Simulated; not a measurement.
# AlPt (Pm-3m): phonons up a ladder of methods, part 2 of 2

Which level is worth its cost for the vibrations of AlPt (Pm-3m)?

DFT PBEsol, scalar-relativistic, plane waves, PAW (the session's first sound run).

So far. Step 3 (Tight relaxation): The forces vanish by symmetry and the pressure is -0.006 GPa, within the tolerances set. The cell now holds 14.33 Å³/atom.

## 4. Phonons at this level, level PBEsol, PAW

Phonons at the base level, against which the other rungs are read.

Input file input.yaml:

```yaml
crystal:
  lattice:
    - [3.0605407501, 0.0, 0.0]
    - [0.0, 3.0605407501, 0.0]
    - [0.0, 0.0, 3.0605407501]
  atoms:
    - { symbol: Al, position: [0.0, 0.0, 0.0] }
    - { symbol: Pt, position: [0.5, 0.5, 0.5] }
kpoints:
  mp_grid: { grid: [12, 12, 12] }
hamiltonian:
  xc: pbesol
scf:
  occupations: { method: methfessel_paxton, width: 0.15 }
output:
  eigenvalues: true
phonons:
  method: dfpt
  qmesh: [2, 2, 2]
  temperatures: { t_max: 1000, t_step: 50 }
  qpath:
    path:
      - [[0.0, 0.0, 0.0], [0.0, 0.5, 0.0], [0.5, 0.5, 0.0], [0.0, 0.0, 0.0], [0.5, 0.5, 0.5], [0.0, 0.5, 0.0]]
      - [[0.5, 0.5, 0.5], [0.5, 0.5, 0.0]]
    npoints: 10
```

The run is started by

```console
$ dft run input.yaml --threads 4 --pin off --max-ram 7168MiB --backend cpu --events-out ev --progress --plain --runs-dir out
```

Numbers of over 12 decimals in the logs are rounded to 6 here.

The program printed:

```text
[...]
Crystal: 2 atoms, lattice volume = 28.668 Å³
Basis set: ecut = 420 eV, 587 PW (Γ), exchange–correlation on 48×48×48 points (8 copies of the dense FFT grid, shifted against one another)
Bands: 15, of which v1, the nominal top of the filled ones, is band 11 counted from 1 (10 counted from 0)
Symmetry: 48 space group operations
k-points: 84 of 1728
[...]
SCF iter   1: F=—  HF=-12910.235941 eV  |F-HF|=—  |Δ(HF+E_count)|=         —  Δρ=2.81e-3  dr2=1.26e-3  ethr=1.77e-3  ⟨swp⟩=5.0  Hψ=6075  notcnv=0
[...]
SCF iter   6: F=-12910.236372 eV  HF=-12910.236372 eV  |F-HF|=3.64e-12  |Δ(HF+E_count)|=  5.46e-12  S|Δr|=    0.00e0  Δρ=2.89e-7  dr2=5.83e-12  ethr=1.00e-12  ⟨swp⟩=4.8  Hψ=6098  notcnv=0
SCF 1 converged in 6 iterations: F = -12910.236372 eV  dr2 = 5.83e-12
[...]
phonons: the bands overlap, so this run is a metal and interpolates without the dipole-dipole term. If the crystal is really an insulator or semiconductor, its LO-TO splitting is missing
NSCF: frozen V_eff on 84 k-points
[...]
DFPT response loops at q = (0, 0, 0) (fractional): preconditioner auto → Kerker (q_TF=auto, 2.590 Å⁻¹) (partly filled bands, converged f_vac=0.000); β = 1.00, the filter's whole step (`scf.mixing.beta` (0.50) is not read by the response loops under this deck's `scf.mixing.preconditioner`; to damp them name `kerker` or `kerker_dos`, under which they read `scf.mixing.beta`, and type it under 1.00, their step now; both keys bind the ground state too); Broyden in place of MSR1
[...]
SCF converged after 6 iterations
[...]
Free energy (F): -12910.236372 eV
[...]
Internal energy: -12910.236445 eV  (E = F + TS)
E sigma→0 (E₀):  -12910.236390 eV
Entropy (-TS):   0.000073 eV (0.037 meV/atom)
Fermi energy:    17.461102 eV
[...]
--- Band table (eV; the first three rows and the last of 84) ---
  k-point 0: bands = [... 7 lower, 14.7416, 14.7416, 14.7416, 21.3464, 21.3464, 21.3464, 26.5504, 26.5504]
  k-point 1: bands = [... 7 lower, 14.6109, 14.6109, 14.7551, 20.5984, 21.5847, 21.5847, 26.2934, 26.8698]
  k-point 2: bands = [... 7 lower, 14.2860, 14.2860, 14.7922, 19.1663, 22.2313, 22.2313, 25.6472, 27.1205]
  k-point 83: bands = [... 7 lower, 16.1060, 16.1060, 18.1698, 19.1739, 19.1739, 19.1739, 22.4364, 23.6454]
--- Phonons (Γ-DFPT): 2 representative perturbations + reference (Σ response iterations 7) ---
  ASR residual: 2.121e-5 → 0.000e0 eV/Å²; symmetrization residual: 7.151e-7 eV/Å²
  ASR residual per site (eV/Å²): 2.12e-5 3.27e-6
  Γ frequencies (cm⁻¹): 0.00 0.00 0.00 223.37 223.37 223.37
--- Phonons (arbitrary-q DFPT): 4 irreducible q on the 2×2×2 mesh ---
  q = [0.0000, 0.0000, 0.0000] (star 1, of the zone-centre solve; hermiticity 3.29e-7, symmetrization 1.42e-13): -0.00 -0.00 0.00 223.37 223.37 223.37
  q = [0.0000, 0.0000, -0.5000] (star 3, 4 solved perturbations in 1078 linear systems a pass and spin channel, the states on 343 of 1728 k-point pairs; hermiticity 6.90e-14, symmetrization 2.18e-13): 48.13 48.13 117.60 246.64 246.64 356.64
[...]
q = [-0.5000, -0.5000, -0.5000] (star 1, 2 solved perturbations on 196 of 1728 k-point pairs; hermiticity 2.44e-13, symmetrization 3.74e-13): 66.16 66.16 66.16 294.42 294.42 294.42
  sum rule: each row above includes the acoustic sum rule's correction from the zone centre's row sums; it moved no ω² by more than (0.46 cm⁻¹)²
  mesh force constants: q→R imaginary residual 2.31e-17; ASR residual 2.121e-5 → 0.000e0 eV/Å²; symmetrization residual 2.665e-15 eV/Å²
  interpolated dispersion: 62 rows × 6 modes
  density of states and harmonic sums: on the 20×20×20 q-mesh, interpolated from the force constants of a 2×2×2 supercell (no non-analytic term)
  largest difference from the sums on the solved wave vectors: F 7.52e-2 eV, S 1.07e-4 and C_V 3.23e-5 eV/K
  zero-point energy: 0.061974 eV/cell   skipped modes (ω ≤ 0): 3   left out of the sums: 6.25e-5 of the cell's modes: C_V's classical limit lies that fraction below 3 k_B per atom; for a crystal, a wire or a layer, F and S can be off by more, and a phonons.interpolated_qmesh denser along its periods is the remedy for the sampling
```

Wall time 37 s (4 threads of Intel Xeon Platinum 8488C (Sapphire Rapids), shared host); peak memory 0.7 GiB.

Numbers from this step:

* sum-rule residual before enforcement: 2.12e-5 eV/Å²
* lowest frequency on the path: 0 cm⁻¹
* point group: m-3m
* highest frequency on the path or at a solved wavevector: 356.6 cm⁻¹
* mean frequency: 166.6 cm⁻¹
* highest optical mode at the zone centre (no LO-TO term): 223.4 cm⁻¹
* lowest optical zone-centre mode: 223.4 cm⁻¹
* lowest mode on the q mesh (acoustic modes at Γ apart): 44.21 cm⁻¹
* edges of the widest gap between branches, on path and mesh: 117.6, 217.3 cm⁻¹

Patterns of degenerate modes are one choice out of their space. The modes at Γ (shares of kinetic energy by element, %):

```tsv
mode	frequency (cm⁻¹)	symmetry	Al %	Pt %
1	0.0	acoustic	12	88
2	0.0	acoustic	12	88
3	0.0	acoustic	12	88
4	223.4	T1u	88	12
5	223.4	T1u	88	12
6	223.4	T1u	88	12
```

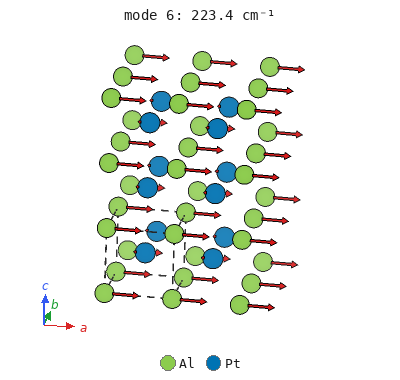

Displacement patterns of mode 6 at Γ; arrows are exaggerated. 2×2×3 cells are drawn. Some periodic images of atoms are drawn too.

Interpolated from a 2×2×2 q mesh, rough between the solved points. The phonon branches at the labelled points (cm⁻¹):

```tsv
point	branch 1	branch 2	branch 3	branch 4	branch 5	branch 6
Γ	0	0	0	223	223	223
X	48	48	118	247	247	357
M	44	59	59	217	285	285
Γ	0	0	0	223	223	223
R	66	66	66	294	294	294
X	48	48	118	247	247	357
jump to R	66	66	66	294	294	294
M	44	59	59	217	285	285
```

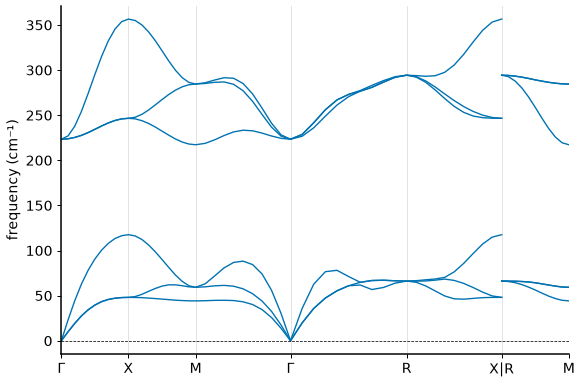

Phonon branches along the path.

Acoustic zeros apart, the lowest mode solved is real, 44.2 cm⁻¹.

## 5. Relaxation at the next level

LDA is the simplest rung. It overbinds, so a smaller cell is to be expected. The cell is relaxed at this level first, starting from the base cell; the level goes from PBEsol, PAW to LDA, PAW.

This step: DFT LDA, scalar-relativistic, plane waves, PAW.

input.yaml, the sections that differ from step 4:

```yaml
hamiltonian:
  xc: lda
output:
  forces: true
  stress: true
  eigenvalues: true
relax:
  adjacent_minimum: "off"
  f_tol: 0.001
  max_steps: 60
  cell: { stress_tol: 0.01 }
# crystal, kpoints, scf: as in step 4
# phonons: removed
```

The program printed:

```text
[...]
Crystal: 2 atoms, lattice volume = 28.668 Å³
Basis set: ecut = 420 eV, 587 PW (Γ)
Bands: 15, of which v1, the nominal top of the filled ones, is band 11 counted from 1 (10 counted from 0)
Symmetry: 48 space group operations
[...]
k-points: 84 of 1728
[...]
k-point 83: bands = [... 7 lower, 16.3909, 16.3909, 18.4368, 19.4699, 19.4699, 19.4699, 22.8175, 24.0920]
--- Relaxed structure (4 steps of the walk, 4 accepted, 1 SCFs on fresh bases) ---
[...]
cell:  # Å, volume = 28.0620 Å³
    - [3.038828, 0, 0]
    - [0, 3.038828, 0.0]
    - [0, 0.0, 3.038828]
  atoms:
    - { symbol: Al, position: [0, 0, 0] }
    - { symbol: Pt, position: [0.500000, 0.500000, 0.500000] }
[key lines of the parts left out:]
SCF converged after 5 iterations
Free energy (F): -12759.773419 eV
Fermi energy:    17.770677 eV
P = ⅓ Tr σ = -0.0074 GPa (-0.074 kbar)
```

The job ended after 4.4 s (4 threads; peak memory 0.38 GiB).

Relaxation path:

```tsv
step	energy less that of the first step (eV)	largest force component (eV/Å)	pressure (GPa)	volume (Å³)
1	0.0000	0.0000	-4.35	28.67
2	-0.0053	0.0000	2.99	27.68
3	-0.0086	0.0000	-0.11	28.08
4	-0.0086	0.0000	0.00	28.06
5*	-0.0084	0.0000	-0.01	28.06
```

Relaxation steps marked * repeat the geometry before them on a plane-wave basis chosen anew for their cell, so energy and pressure can jump there.

Forces are held to the 48 operations that the run works with; a distortion that breaks them can't arise in this run.

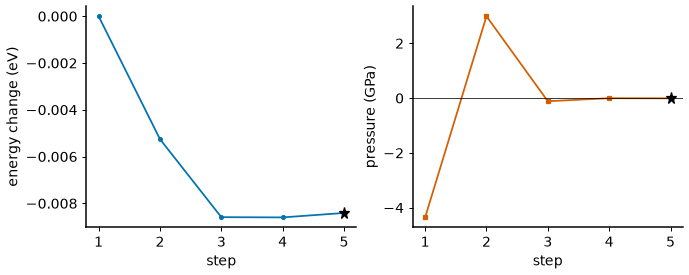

Energy and pressure along the relaxation. Stars mark steps on a basis chosen anew.

```tsv
conventional cell, symmetrised	before	after	change
a (Å)	3.061	3.039	-0.7 %
b (Å)	3.061	3.039	-0.7 %
c (Å)	3.061	3.039	-0.7 %
volume (Å³/atom)	14.33	14.03	-2.1 %
```

The relaxed structure:

```xyz
2
Lattice="3.0388 0.0000 0.0000 0.0000 3.0388 0.0000 0.0000 0.0000 3.0388" Properties=species:S:1:pos:R:3 pbc="T T T"
Al    0.0000    0.0000    0.0000
Pt    1.5194    1.5194    1.5194
```

Numbers from this step:

```yaml
pressure: -0.007435 GPa
volume_per_atom: 14.03 Å³
```

The volume is 14.03 Å³/atom, -2.1 % against the base level.

## 6. Phonons at this level, level LDA, PAW

Phonons at this level's own cell.

Input file input.yaml:

```yaml
crystal:
  lattice:
    - [3.038828158, 0.0, 0.0]
    - [0.0, 3.038828158, 0.0]
    - [0.0, 0.0, 3.038828158]
  atoms:
    - { symbol: Al, position: [0.0, 0.0, 0.0] }
    - { symbol: Pt, position: [0.5, 0.5, 0.5] }
kpoints:
  mp_grid: { grid: [12, 12, 12] }
hamiltonian:
  xc: lda
scf:
  occupations: { method: methfessel_paxton, width: 0.15 }
output:
  eigenvalues: true
phonons:
  method: dfpt
  qmesh: [2, 2, 2]
  temperatures: { t_max: 1000, t_step: 50 }
  qpath:
    path:
      - [[0.0, 0.0, 0.0], [0.0, 0.5, 0.0], [0.5, 0.5, 0.0], [0.0, 0.0, 0.0], [0.5, 0.5, 0.5], [0.0, 0.5, 0.0]]
      - [[0.5, 0.5, 0.5], [0.5, 0.5, 0.0]]
    npoints: 10
```

The program printed:

```text
[...]
Crystal: 2 atoms, lattice volume = 28.062 Å³
Basis set: ecut = 420 eV, 515 PW (Γ), exchange–correlation on 48×48×48 points (8 copies of the dense FFT grid, shifted against one another)
Bands: 15, of which v1, the nominal top of the filled ones, is band 11 counted from 1 (10 counted from 0)
Symmetry: 48 space group operations
k-points: 84 of 1728
[...]
k-point 83: bands = [... 7 lower, 16.3909, 16.3909, 18.4368, 19.4699, 19.4699, 19.4699, 22.8175, 24.0920]
[...]
ASR residual: 1.015e-4 → 0.000e0 eV/Å²; symmetrization residual: 2.411e-8 eV/Å²
  ASR residual per site (eV/Å²): 1.51e-5 1.02e-4
  Γ frequencies (cm⁻¹): 0.00 0.00 0.00 225.15 225.15 225.15
--- Phonons (arbitrary-q DFPT): 4 irreducible q on the 2×2×2 mesh ---
[...]
interpolated dispersion: 62 rows × 6 modes
[...]
[key lines of the parts left out:]
SCF converged after 7 iterations
Free energy (F): -12759.773419 eV
Fermi energy:    17.770676 eV
```

Run time: 36 s. Hardware: 4 threads; peak memory 0.74 GiB.

Numbers from this step:

| Property | Result |
| --- | --- |
| sum-rule residual before enforcement | 1.02e-4 eV/Å² |
| highest frequency on the path or at a solved wavevector | 362.8 cm⁻¹ |
| mean frequency | 168 cm⁻¹ |
| highest optical mode at the zone centre (no LO-TO term) | 225.2 cm⁻¹ |
| lowest optical zone-centre mode | 225.2 cm⁻¹ |
| lowest mode on the q mesh (acoustic modes at Γ apart) | 41.01 cm⁻¹ |
| edges of the widest gap between branches, on path and mesh | 119.6, 218.2 cm⁻¹ |

Patterns of degenerate modes are one choice out of their space. Modes at Γ, with each element's share of the kinetic energy:

```tsv
mode	frequency (cm⁻¹)	symmetry	Al %	Pt %
1	0.0	acoustic	12	88
2	0.0	acoustic	12	88
3	0.0	acoustic	12	88
4	225.2	T1u	88	12
5	225.2	T1u	88	12
6	225.2	T1u	88	12
```

The highest optical mode at the zone centre (no LO-TO term) is 225.2 cm⁻¹, +1.8 cm⁻¹ against the base run, at a volume -2.1 % from the base. Acoustic zeros apart, the lowest mode solved is real, 41.0 cm⁻¹.

## 7. Results

| Quantity | Value |
| --- | --- |
| highest optical mode at the zone centre (no LO-TO term), PBEsol, PAW | 223 cm⁻¹ |
| highest optical mode at the zone centre (no LO-TO term), LDA, PAW | 225 cm⁻¹ |

In words: Across the rungs the highest optical mode at the zone centre (no LO-TO term) spans 223 cm⁻¹ (PBEsol, PAW) to 225 cm⁻¹ (LDA, PAW), a spread of 0.8 % of the base value, while the cell spans 14.03 (LDA, PAW) to 14.33 Å³/atom (PBEsol, PAW). The phonon runs cost from 1.8 min (LDA, PAW) to 2 min (PBEsol, PAW) of CPU time. With no gap, or one that is small against the smearing, the frequencies hang on the k mesh and the smearing, most of all near Kohn anomalies. The phonon runs are without spin polarisation, although the cell has an odd electron count. Spin-orbit coupling is left out, which can matter for the heavy elements here. These are harmonic frequencies at zero temperature: anharmonic shifts, linewidths and thermal expansion are left out.

[Logs are printed without paths, hosts, clocks, repeated set-up lines and the standing remarks that a program may print on its own settings, such as how far it seeks lower states.]

[Hosts, paths, dates, database ids (printed as entryN), source tags and the programs' standing remarks are cut or masked in the printed files.]
